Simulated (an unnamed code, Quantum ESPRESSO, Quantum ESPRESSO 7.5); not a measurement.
## Ru(0001) under a row of overlayers

Which overlayers raise and which lower the work function of Ru(0001), and does electronegativity predict it?

Program: Quantum ESPRESSO 7.5. Level of theory: plane-wave DFT, PBE, GBRV ultrasoft pseudopotentials (geometry by the unnamed code with PAW datasets; geometry under PBE). Results are calculated unless marked as measured.

The experiments to compare with:

“Anisotropic work function of elemental crystals” (2019, arxiv:1902.07811) quotes from earlier work for Ru (polycrystalline sample, no single face): work function, loosely compared (polycrystalline sample, no single face) 4.7 eV.

## (1) The structure

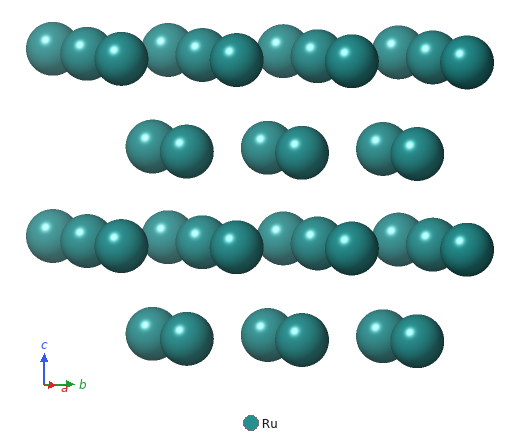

Start, viewed from the side, with the c axis up; ruthenium teal. 2×3×1 cells are drawn. Some periodic images of atoms are drawn too.

The cell holds 4 atoms: 4 Ru. Its edges and angles: a = 2.700 Å, b = 2.700 Å, c = 22.415 Å, α = 90.0°, β = 90.0°, γ = 60.0°. It derives from Ru. Vacuum lies along c.

This is the clean slab. Each overlayer is one atom a surface cell, set on the fcc site and held there by symmetry.

## (2) Geometry from the unnamed code, clean face

The geometry comes first, from a plane-wave PAW code, so that the later runs on this slab share one structure.

input.yaml

```yaml
crystal:
  lattice:
    - [2.7, 0.0, 0.0]
    - [1.35, 2.3382685902, 0.0]
    - [0.0, 0.0, 22.4152]
  atoms:
    - { symbol: Ru, position: [0.6666666667, 0.6666666667, 0.3569006745] }
    - { symbol: Ru, position: [0.0, 0.0, 0.4523002248] }
    - { symbol: Ru, position: [0.6666666667, 0.6666666667, 0.5476997752] }
    - { symbol: Ru, position: [0.0, 0.0, 0.6430993255] }
kpoints:
  mp_grid: { grid: [12, 12, 1] }
hamiltonian:
  xc: pbe
scf:
  occupations: { method: fermi_dirac, width: 0.1 }
  convergence: { dr2_threshold: 1.0e-08 }
efield:
  axis: 3
  dipole_correction: true
  ramp_position: 0.97
  ramp_width: 0.04
relax:
  f_tol: 0.01
  constraints: [{ sites: [0, 1] }]
output:
  write_potential: true
  write_density: true
  volumetric_format: npy
```

Command:

```sh
dft run input.yaml --threads 4 --pin off --max-ram 8192MiB --backend cpu --events-out ev --progress --plain --runs-dir out
```

Numbers of over 12 decimals in the logs are rounded to 6 here.

What it wrote:

```text
Engine: dft, aarch64-unknown-linux-gnu
Pseudopotentials: kind: paw
Pseudopotential: Ru, paw, valence charge 16, recommended cutoff 420 eV (normal), Ru.paw
Functional definition: PBE
  parameter kappa = 0.804
  parameter beta = 0.066725
  exchange = pbe_x(kappa = kappa, mu = beta*pi^2/3)
  correlation = pbe_c(beta = beta)
Crystal: 4 atoms, lattice volume = 141.514 Å³
Basis set: ecut = 420 eV, 2805 PW (Γ), exchange–correlation on 40×40×300 points (8 copies of the dense FFT grid, shifted against one another)
Bands: 39, of which v1, the nominal top of the filled ones, is band 32 counted from 1 (31 counted from 0)
Symmetry: 6 space group operations
k-points: 19 of 144 (time reversal used)
Non-local potential: Ru, projectors of the file, l = 0: 3, l = 1: 2, l = 2: 2, l = 3: 1
PAW form: soft (Blöchl's): semilocal exchange-correlation on the pseudo side does not see the compensation charge
PAW one-centre angular grid: Ru, 590 points (default); XC on 64 Gauss nodes
Initial density: superposition of atomic densities (neutral atoms: chi_scale 0, normalization atom), corrected by the library's trained network
Initial wavefunctions: pseudopotential atomic-orbital guess
Functional: x = pbe(κ = 0.804, μ = 0.219515), c = pbe(β = 0.066725)
SCF iter   1: F=—  HF=-23512.724275 eV  |F-HF|=—  |Δ(HF+E_count)|=         —  Δρ=8.36e-3  dr2=4.21e-1  ethr=1.77e-3  p=0.000 e·Å  D=1.42e-5 V/Å  ΔV_dip=-0.00 eV  dr2_dipole=3.35e-7  V_vac-E_F(+/−)=4.75/4.75 eV  ⟨swp⟩=7.4  Hψ=3190  notcnv=0
efield: sawtooth ramp at fractional position 0.9700 (set: `efield.ramp_position`, or a place that a band, a saddle search or an elastic batch's reference lends), width 0.0400; the density the first Hamiltonian is built on has a dipole p = 0.000 e·Å; the dipole correction subtracts the counter field D = 1.42e-5 V/Å, which shifts the + side's vacuum level by -0.00 eV against the − side's; the planar-averaged density in the ramp window peaks in size at 1.5e-5 e/Å³
preconditioner: auto → LDOS  [metal: Δε(μ)=0.040 eV  Ē_g=4.722 eV  σ=0.100 eV  W_gap=0.10  n_scr=16 (ndim 8)  ℏωp=17.7 eV  f_vac=0.553  D(μ)=4.50/eV (n_scr^D=16)  β→1.0]
SCF iter   2: F=—  HF=-23512.720056 eV  |F-HF|=—  |Δ(HF+E_count)|=   4.22e-3  Δρ=3.41e-3  dr2=3.74e-2  ethr=6.58e-4  p=-0.000 e·Å  D=-5.80e-6 V/Å  ΔV_dip=0.00 eV  dr2_dipole=3.27e-6  V_vac-E_F(+/−)=5.00/5.00 eV  ⟨swp⟩=1.3  Hψ=909  notcnv=0
SCF iter   3: F=—  HF=-23512.717927 eV  |F-HF|=—  |Δ(HF+E_count)|=   2.13e-3  Δρ=7.20e-4  dr2=8.42e-4  ethr=5.84e-5  p=0.000 e·Å  D=1.31e-6 V/Å  ΔV_dip=-0.00 eV  dr2_dipole=7.06e-8  V_vac-E_F(+/−)=5.05/5.05 eV  ⟨swp⟩=2.2  Hψ=995  notcnv=0
SCF iter   4: F=—  HF=-23512.717816 eV  |F-HF|=—  |Δ(HF+E_count)|=   1.11e-4  Δρ=1.92e-4  dr2=1.43e-4  ethr=1.32e-6  p=-0.000 e·Å  D=-3.28e-6 V/Å  ΔV_dip=0.00 eV  dr2_dipole=9.81e-12  V_vac-E_F(+/−)=5.07/5.07 eV  ⟨swp⟩=2.8  Hψ=1432  notcnv=0
SCF iter   5: F=—  HF=-23512.717799 eV  |F-HF|=—  |Δ(HF+E_count)|=   1.68e-5  Δρ=6.61e-5  dr2=1.37e-5  ethr=2.24e-7  p=0.000 e·Å  D=1.30e-6 V/Å  ΔV_dip=-0.00 eV  dr2_dipole=4.98e-10  V_vac-E_F(+/−)=5.08/5.08 eV  ⟨swp⟩=2.1  Hψ=1111  notcnv=0
SCF iter   6: F=—  HF=-23512.717797 eV  |F-HF|=—  |Δ(HF+E_count)|=   2.21e-6  Δρ=3.77e-5  dr2=3.33e-6  ethr=2.15e-8  p=-0.000 e·Å  D=-3.01e-6 V/Å  ΔV_dip=0.00 eV  dr2_dipole=9.55e-9  V_vac-E_F(+/−)=5.09/5.09 eV  ⟨swp⟩=2.9  Hψ=1380  notcnv=0
SCF iter   7: F=—  HF=-23512.717796 eV  |F-HF|=—  |Δ(HF+E_count)|=   7.90e-7  Δρ=1.17e-5  dr2=2.93e-7  ethr=5.21e-9  p=-0.000 e·Å  D=-1.37e-6 V/Å  ΔV_dip=0.00 eV  dr2_dipole=2.75e-9  V_vac-E_F(+/−)=5.09/5.09 eV  ⟨swp⟩=2.5  Hψ=1162  notcnv=0
SCF iter   8: F=—  HF=-23512.717796 eV  |F-HF|=—  |Δ(HF+E_count)|=   2.79e-7  Δρ=4.27e-6  dr2=1.72e-8  ethr=4.58e-10  p=-0.000 e·Å  D=-2.93e-7 V/Å  ΔV_dip=0.00 eV  dr2_dipole=4.44e-10  V_vac-E_F(+/−)=5.09/5.09 eV  ⟨swp⟩=3.1  Hψ=1354  notcnv=0
SCF iter   9: F=-23512.717797 eV  HF=-23512.717797 eV  |F-HF|=2.47e-9  |Δ(HF+E_count)|=   6.91e-8  Δρ=1.00e-6  dr2=1.21e-9  ethr=1.56e-11  p=-0.000 e·Å  D=-1.29e-7 V/Å  ΔV_dip=0.00 eV  dr2_dipole=1.02e-10  V_vac-E_F(+/−)=5.09/5.09 eV  ⟨swp⟩=10.4  Hψ=5526  notcnv=0
SCF 1 converged in 9 iterations: F = -23512.717797 eV  dr2 = 1.21e-9
  greatest PAW one-centre occupation: 0.998 electrons in one spin orbital (limit 2), on the Ru atom at site 0 (counted from 0), in its partial waves of l = 0
relax step   1: F+E_penalty+E_count = -23512.71779655 eV  Δ(F+E_penalty+E_count) = +0.000e0 eV  max|allowed force component| = 5.365e-1 eV/Å  Δτ_max = 0.0000 Å  (9 SCF iters, accepted)
Initial density: handed on by an earlier stage of this run
Initial wavefunctions: those handed on with the density
iter 1 solved again at ethr=2.71e-4 eV; its pass at ethr=3.10e-3 eV (dr2=1.73e-1 eV) is discarded
SCF iter   1: F=—  HF=-23512.732680 eV  |F-HF|=—  |Δ(HF+E_count)|=         —  Δρ=4.36e-3  dr2=1.56e-1  ethr=2.71e-4  p=-0.000 e·Å  D=-1.36e-7 V/Å  ΔV_dip=0.00 eV  dr2_dipole=5.50e-2  V_vac-E_F(+/−)=5.08/5.08 eV  ⟨swp⟩=1.6  Hψ=2229  notcnv=0
efield: sawtooth ramp at fractional position 0.9700 (set: `efield.ramp_position`, or a place that a band, a saddle search or an elastic batch's reference lends), width 0.0400; the density the first Hamiltonian is built on has a dipole p = -0.000 e·Å; the dipole correction subtracts the counter field D = -1.36e-7 V/Å, which shifts the + side's vacuum level by +0.00 eV against the − side's; the planar-averaged density in the ramp window peaks in size at 2.1e-6 e/Å³
preconditioner: auto → LDOS  [metal: Δε(μ)=0.011 eV  Ē_g=4.777 eV  σ=0.100 eV  W_gap=0.03  n_scr=16 (ndim 8)  ℏωp=17.7 eV  f_vac=0.553  D(μ)=4.80/eV (n_scr^D=16)  β→1.0]
SCF iter   2: F=—  HF=-23512.729596 eV  |F-HF|=—  |Δ(HF+E_count)|=   3.08e-3  Δρ=1.55e-3  dr2=7.90e-3  ethr=2.44e-4  p=0.001 e·Å  D=1.81e-3 V/Å  ΔV_dip=-0.04 eV  dr2_dipole=7.39e-4  V_vac-E_F(+/−)=5.03/5.07 eV  ⟨swp⟩=1.8  Hψ=902  notcnv=0
SCF iter   3: F=—  HF=-23512.729635 eV  |F-HF|=—  |Δ(HF+E_count)|=   3.88e-5  Δρ=1.50e-3  dr2=7.77e-3  ethr=1.23e-5  p=0.002 e·Å  D=1.96e-3 V/Å  ΔV_dip=-0.04 eV  dr2_dipole=1.64e-4  V_vac-E_F(+/−)=5.04/5.08 eV  ⟨swp⟩=2.8  Hψ=1536  notcnv=0
SCF iter   4: F=—  HF=-23512.727746 eV  |F-HF|=—  |Δ(HF+E_count)|=   1.89e-3  Δρ=1.71e-4  dr2=6.59e-5  ethr=1.21e-5  p=0.002 e·Å  D=1.93e-3 V/Å  ΔV_dip=-0.04 eV  dr2_dipole=2.40e-6  V_vac-E_F(+/−)=5.03/5.07 eV  ⟨swp⟩=2.4  Hψ=1165  notcnv=0
[...]
preconditioner: auto → LDOS  [metal: Δε(μ)=0.014 eV  Ē_g=4.748 eV  σ=0.100 eV  W_gap=0.03  n_scr=16 (ndim 8)  ℏωp=17.7 eV  f_vac=0.553  D(μ)=4.73/eV (n_scr^D=16)  β→1.0]
SCF iter   2: F=—  HF=-23512.731427 eV  |F-HF|=—  |Δ(HF+E_count)|=   6.88e-4  Δρ=7.61e-4  dr2=1.93e-3  ethr=6.29e-5  p=0.001 e·Å  D=1.62e-3 V/Å  ΔV_dip=-0.04 eV  dr2_dipole=4.19e-4  V_vac-E_F(+/−)=5.04/5.07 eV  ⟨swp⟩=1.3  Hψ=898  notcnv=0
SCF iter   3: F=—  HF=-23512.731342 eV  |F-HF|=—  |Δ(HF+E_count)|=   8.49e-5  Δρ=7.19e-4  dr2=1.56e-3  ethr=3.02e-6  p=0.001 e·Å  D=1.17e-3 V/Å  ΔV_dip=-0.03 eV  dr2_dipole=1.22e-4  V_vac-E_F(+/−)=5.05/5.07 eV  ⟨swp⟩=3.0  Hψ=1602  notcnv=0
SCF iter   4: F=—  HF=-23512.731030 eV  |F-HF|=—  |Δ(HF+E_count)|=   3.12e-4  Δρ=2.21e-4  dr2=1.49e-4  ethr=2.44e-6  p=0.001 e·Å  D=1.22e-3 V/Å  ΔV_dip=-0.03 eV  dr2_dipole=2.90e-5  V_vac-E_F(+/−)=5.05/5.07 eV  ⟨swp⟩=2.0  Hψ=1032  notcnv=0
SCF iter   5: F=—  HF=-23512.731011 eV  |F-HF|=—  |Δ(HF+E_count)|=   1.91e-5  Δρ=4.09e-5  dr2=6.36e-6  ethr=2.33e-7  p=0.001 e·Å  D=1.30e-3 V/Å  ΔV_dip=-0.03 eV  dr2_dipole=4.46e-7  V_vac-E_F(+/−)=5.05/5.07 eV  ⟨swp⟩=2.2  Hψ=1175  notcnv=0
SCF iter   6: F=—  HF=-23512.731014 eV  |F-HF|=—  |Δ(HF+E_count)|=   3.55e-6  Δρ=1.22e-5  dr2=2.70e-7  ethr=9.93e-9  p=0.001 e·Å  D=1.30e-3 V/Å  ΔV_dip=-0.03 eV  dr2_dipole=6.27e-12  V_vac-E_F(+/−)=5.05/5.07 eV  ⟨swp⟩=2.4  Hψ=1397  notcnv=0
SCF iter   7: F=—  HF=-23512.731015 eV  |F-HF|=—  |Δ(HF+E_count)|=   1.42e-7  Δρ=4.28e-6  dr2=5.22e-8  ethr=4.21e-10  p=0.001 e·Å  D=1.30e-3 V/Å  ΔV_dip=-0.03 eV  dr2_dipole=1.08e-8  V_vac-E_F(+/−)=5.05/5.07 eV  ⟨swp⟩=3.1  Hψ=1495  notcnv=0
SCF iter   8: F=-23512.731015 eV  HF=-23512.731015 eV  |F-HF|=9.92e-9  |Δ(HF+E_count)|=   3.97e-8  Δρ=1.39e-6  dr2=6.74e-9  ethr=1.56e-11  p=0.001 e·Å  D=1.31e-3 V/Å  ΔV_dip=-0.03 eV  dr2_dipole=4.08e-10  V_vac-E_F(+/−)=5.05/5.08 eV  ⟨swp⟩=8.7  Hψ=5886  notcnv=0
SCF 3 converged in 8 iterations: F = -23512.731015 eV  dr2 = 6.74e-9
relax step   3: F+E_penalty+E_count = -23512.73101459 eV  Δ(F+E_penalty+E_count) = -3.262e-3 eV  max|allowed force component| = 1.726e-2 eV/Å  Δτ_max = 0.0292 Å  (8 SCF iters, accepted)
SCF iter   1: F=—  HF=-23512.731028 eV  |F-HF|=—  |Δ(HF+E_count)|=         —  Δρ=1.42e-4  dr2=1.17e-4  ethr=2.93e-6  p=0.001 e·Å  D=1.31e-3 V/Å  ΔV_dip=-0.03 eV  dr2_dipole=2.75e-5  V_vac-E_F(+/−)=5.05/5.08 eV  ⟨swp⟩=1.6  Hψ=1088  notcnv=0
efield: sawtooth ramp at fractional position 0.9700 (set: `efield.ramp_position`, or a place that a band, a saddle search or an elastic batch's reference lends), width 0.0400; the density the first Hamiltonian is built on has a dipole p = 0.001 e·Å; the dipole correction subtracts the counter field D = 1.31e-3 V/Å, which shifts the + side's vacuum level by -0.03 eV against the − side's; the planar-averaged density in the ramp window peaks in size at 1.4e-6 e/Å³
preconditioner: auto → LDOS  [metal: Δε(μ)=0.015 eV  Ē_g=4.750 eV  σ=0.100 eV  W_gap=0.04  n_scr=16 (ndim 8)  ℏωp=17.7 eV  f_vac=0.553  D(μ)=4.75/eV (n_scr^D=16)  β→1.0]
SCF iter   2: F=—  HF=-23512.731023 eV  |F-HF|=—  |Δ(HF+E_count)|=   5.00e-6  Δρ=5.62e-5  dr2=8.57e-6  ethr=1.82e-7  p=0.001 e·Å  D=1.27e-3 V/Å  ΔV_dip=-0.03 eV  dr2_dipole=1.63e-6  V_vac-E_F(+/−)=5.05/5.08 eV  ⟨swp⟩=2.3  Hψ=1074  notcnv=0
SCF iter   3: F=—  HF=-23512.731028 eV  |F-HF|=—  |Δ(HF+E_count)|=   4.29e-6  Δρ=4.22e-5  dr2=5.45e-6  ethr=1.34e-8  p=0.001 e·Å  D=1.31e-3 V/Å  ΔV_dip=-0.03 eV  dr2_dipole=5.70e-7  V_vac-E_F(+/−)=5.05/5.08 eV  ⟨swp⟩=2.9  Hψ=1555  notcnv=0
SCF iter   4: F=—  HF=-23512.731027 eV  |F-HF|=—  |Δ(HF+E_count)|=   8.00e-7  Δρ=4.47e-6  dr2=5.27e-8  ethr=8.51e-9  p=0.001 e·Å  D=1.29e-3 V/Å  ΔV_dip=-0.03 eV  dr2_dipole=2.64e-10  V_vac-E_F(+/−)=5.05/5.08 eV  ⟨swp⟩=2.1  Hψ=1110  notcnv=0
SCF iter   5: F=-23512.731027 eV  HF=-23512.731027 eV  |F-HF|=2.84e-8  |Δ(HF+E_count)|=   3.76e-8  Δρ=1.47e-6  dr2=3.73e-9  ethr=1.56e-11  p=0.001 e·Å  D=1.29e-3 V/Å  ΔV_dip=-0.03 eV  dr2_dipole=4.50e-10  V_vac-E_F(+/−)=5.05/5.08 eV  ⟨swp⟩=11.6  Hψ=5916  notcnv=0
SCF 4 converged in 5 iterations: F = -23512.731027 eV  dr2 = 3.73e-9
relax step   4: F+E_penalty+E_count = -23512.73102677 eV  Δ(F+E_penalty+E_count) = -1.218e-5 eV  max|allowed force component| = 1.120e-3 eV/Å  Δτ_max = 0.0017 Å  (5 SCF iters, accepted)
NSCF: frozen V_eff on 19 k-points
the band table was solved once a step of the walk had ended and its energy, with any forces and stress, was formed, with the checks that follow a solve (3164 applications of the Hamiltonian). They found nothing against the state; the energy, forces and stress were not computed again (output.eigenvalues in the input reference)
WARN: The output density's exchange-correlation potential varies sharply where the density is thin. Do not read a vacuum level from v_tot or v_xc, or from such a field of the output density. On a cell that repeats whose density bears no net charge and no dipole along the vacuum's axis use v_es (v_loc + v_h of the components); under efield.dipole_correction with no amplitude use v_es + v_field, which holds any externa [...]
SCF converged after 5 iterations
Free energy (F): -23512.731027 eV
Harris-Foulkes:  -23512.731027 eV  (|F-HF|=2.84e-8)
Internal energy: -23512.573876 eV  (E = F + TS)
E sigma→0 (E₀):  -23512.652451 eV
Entropy (-TS):   -0.157151 eV (-39.288 meV/atom)
Fermi energy:    5.973035 eV
Dipole field:    D = 0.001325 V/Å  (p = 0.001036 e·Å, saw-weighted, corrected)
Work function:   Φ+ = 5.0465 eV   Φ− = 5.0762 eV
Levels:          The Fermi level and band energies are counted from a zero that moves with the ramp; work functions are not
--- Per-component energies (eV) ---
  E_band       = -1324.609279
  E_kinetic    = 2053.443615
  E_local      = -91397.225713  (includes V_loc(G=0)·N_el)
  E_nonlocal   = 1374.135195
  E_hartree    = 44242.785221
  E_xc         = -759.231866
  E_vxc        = -952.779123  (∫ρ·V_xc dr)
  E_paw        = -13843.558137  (= ΣΔE_a)
  E_vpaw       = -887.741959  (= ΣTr[D̂ρ^β])
  E_aug_tail   = -0.000772  (compensation charges beyond the density's cutoff)
  E_efield     = 0.000001  (sawtooth field / dipole correction)
  E_vefield    = -0.018642  (∫n·V_field dr)
  E_ewald      = 34817.078579
  E_smearing   = -0.157151  (= −TS)
  E_closure    = -0.000000  (closes the sum)
  Σ components = -23512.731027   (vs F -23512.731027, Δ=0.00e0)
--- Forces (eV/Å), atoms counted from 1 ---
  atom   1  Ru     0.00000000     0.00000000     0.46934624
  atom   2  Ru    -0.00000000     0.00000000    -0.47021350
  atom   3  Ru     0.00000000    -0.00000000     0.00112021
  atom   4  Ru     0.00000000    -0.00000000    -0.00022280
  max |Σ_I F_I| component: 3.01e-5 eV/Å
--- Band table (eV; the first three rows and the last of 19) ---
  k-point 0: bands = [... 28 lower, 4.0070, 4.0070, 4.2081, 5.1578, 5.1578, 6.0741, 6.1401, 6.1401, ... 3 higher]
  k-point 1: bands = [... 28 lower, 4.0398, 4.1745, 4.2696, 4.9875, 5.1016, 5.5929, 5.8647, 6.0815, ... 3 higher]
  k-point 2: bands = [... 28 lower, 4.1040, 4.3776, 4.5284, 4.6649, 4.9825, 5.2191, 5.7083, 5.9899, ... 3 higher]
  k-point 18: bands = [... 28 lower, 3.9252, 4.7695, 5.3551, 6.6060, 6.6406, 6.6661, 7.1032, 7.1405, ... 3 higher]
--- Relaxed structure (4 steps of the walk, 4 accepted, 0 SCFs on fresh bases) ---
  F+E_penalty+E_count = -23512.73102677 eV   max|allowed force component| = 1.120e-3 eV/Å
  atoms:
    - { symbol: Ru, position: [0.666667, 0.666667, 0.3569006745] }
    - { symbol: Ru, position: [0.0, 0.0, 0.452300] }
    - { symbol: Ru, position: [0.666667, 0.666667, 0.548487] }
    - { symbol: Ru, position: [-9.578302035595178e-19, 0, 0.641541] }
```

Wall time 8.1 s (4 threads of Arm Neoverse V2, shared host); peak memory 0.38 GiB.

Relaxation path:

| step | energy less that of the first step (eV) | largest force component (eV/Å) |
| --- | --- | --- |
| 1 | 0.0000 | 0.5365 |
| 2 | -0.0100 | 0.2640 |
| 3 | -0.0132 | 0.0173 |
| 4 | -0.0132 | 0.0011 |

Forces are held to the 6 operations that the run works with; a distortion that breaks them can't arise in this run.

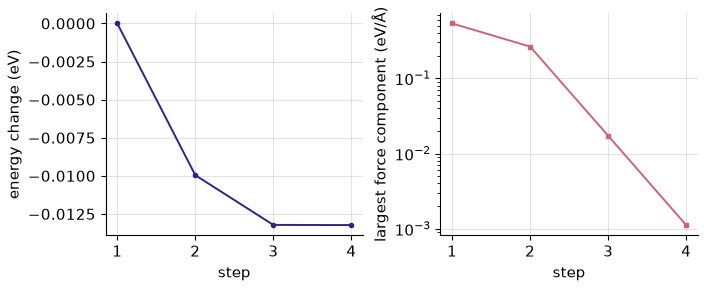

Energy and largest force along the relaxation.

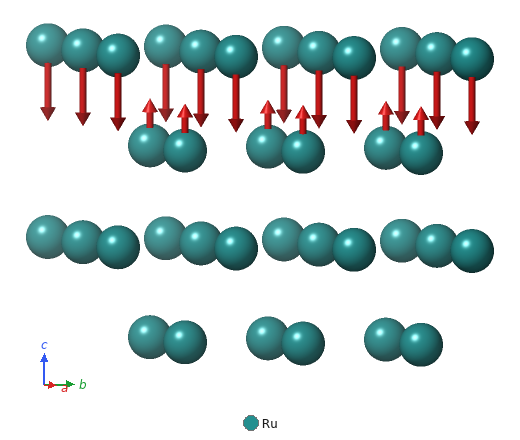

Displacements in the relaxation, exaggerated; the longest in the cell stands for 0.03 Å. 2×3×1 cells are drawn. Some periodic images of atoms are drawn too.

The atoms that moved most (Å):

| atom | dx | dy | dz | length |
| --- | --- | --- | --- | --- |
| Ru4 | 0.000 | 0.000 | -0.035 | 0.035 |
| Ru3 | 0.000 | 0.000 | 0.018 | 0.018 |

Final coordinates:

```cif
data_structure
_symmetry_space_group_name_H-M 'P 1'
_symmetry_Int_Tables_number 1
_cell_length_a 2.7000
_cell_length_b 2.7000
_cell_length_c 22.4152
_cell_angle_alpha 90.000
_cell_angle_beta 90.000
_cell_angle_gamma 60.000
_cell_volume 141.51
loop_
_atom_site_label
_atom_site_type_symbol
_atom_site_fract_x
_atom_site_fract_y
_atom_site_fract_z
_atom_site_occupancy
Ru1 Ru 0.66667 0.66667 0.35690 1
Ru2 Ru 0.00000 0.00000 0.45230 1
Ru3 Ru 0.66667 0.66667 0.54849 1
Ru4 Ru 0.00000 0.00000 0.64154 1
```

The relaxation lowers the energy by 3 meV an atom. Held were the atoms numbered 1 and 2; the forces quoted are those on the free ones.

This step gave:

| Property | Result |
| --- | --- |
| free energy | -23512.7310 eV |
| energy at zero smearing | -23512.6525 eV |
| smearing term TS | 0.1572 eV |
| Fermi energy | 5.973 eV |
| symmetry operations | 6 |
| work function of the upper face | 5.047 eV |
| work function of the lower face | 5.076 eV |
| dipole along the normal | 0.001036 e·Å |

(Continued in part 2 of 9.)

[Logs are printed without paths, hosts, clocks, repeated set-up lines and the standing remarks that a program may print on its own settings, such as how far it seeks lower states.]

[Hosts, paths, dates, database ids (printed as entryN), source tags and the programs' standing remarks are cut or masked in the printed files.]

[Maps of the electrostatic potential energy from the unnamed code leave out the sawtooth potential of an applied field or a dipole correction, so their vacuum need not be flat; planar profiles and work functions include it.]
